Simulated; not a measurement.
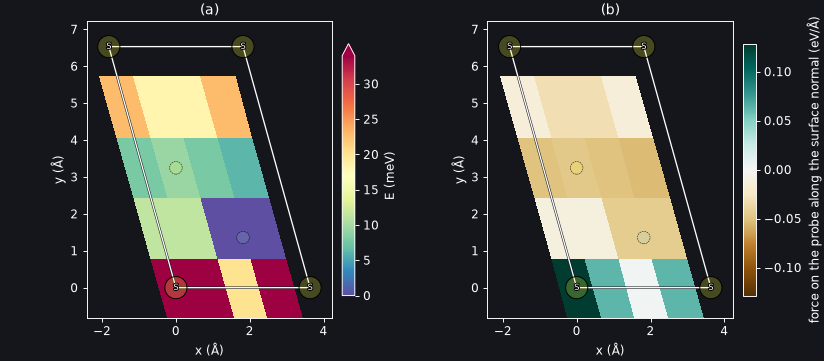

CO on a ZrS₂(011) slab cut from the P-3m1 phase, its upper half relaxed before the scan (6 atoms of substrate and one adsorbate in a 1 × 1 cell). 
- CO (O end down) is moved over the surface cell at a fixed height above a rigid substrate; the origin of the map has the adsorbate above S6; the height is held at 3.20 Å.
- Places are given modulo a cell vector. The map is drawn in real space over the plane of the surface.
- Grid: 4 × 4 points; 10 points were computed and 6 follow by symmetry.
- All energies are given in meV relative to the lowest grid point.
- With one adsorbate in each 1 × 1 cell, its nearest image is 3.6 Å away, so neighbouring adsorbates interact. At a fixed height the lowest place need not be the adsorption site.
- Level of theory: DFT PBE+D3(BJ), scalar-relativistic, plane waves, PAW. Settings: cutoff 420 eV, k-mesh 8×4×1, gaussian smearing 0.05 eV, no spin polarisation.

Panel (a) is the energy and panel (b) the computed force on the probe along the surface normal on the same grid.

Drawn: one coloured cell a grid point, labelled circles for the atoms of the top layer and small ones for the second layer, the outline of one cell of the plane, one colour for all values above the top of the scale.

How does the force on the probe along the surface normal vary over the map, and what is it at the lowest grid point?

It runs from −0.05 eV/Å at (3/4, 2/4) of the cell vectors to 0.13 eV/Å at the top site over a surface S atom, (0/4, 0/4) of the cell vectors. At the lowest grid point, (2/4, 1/4) of the cell vectors, it is −0.04 eV/Å.

PAW datasets: the set soft_1.

The run behind this (8 atoms in its input) took 8.3 min (wall time) on one thread of Arm Neoverse V1. Launch command: `dft run input.yaml --threads 1 --pin off --max-ram 3072MiB --backend cpu --events-out ev --progress --plain --runs-dir out`. The host was shared, and the program was a development build.
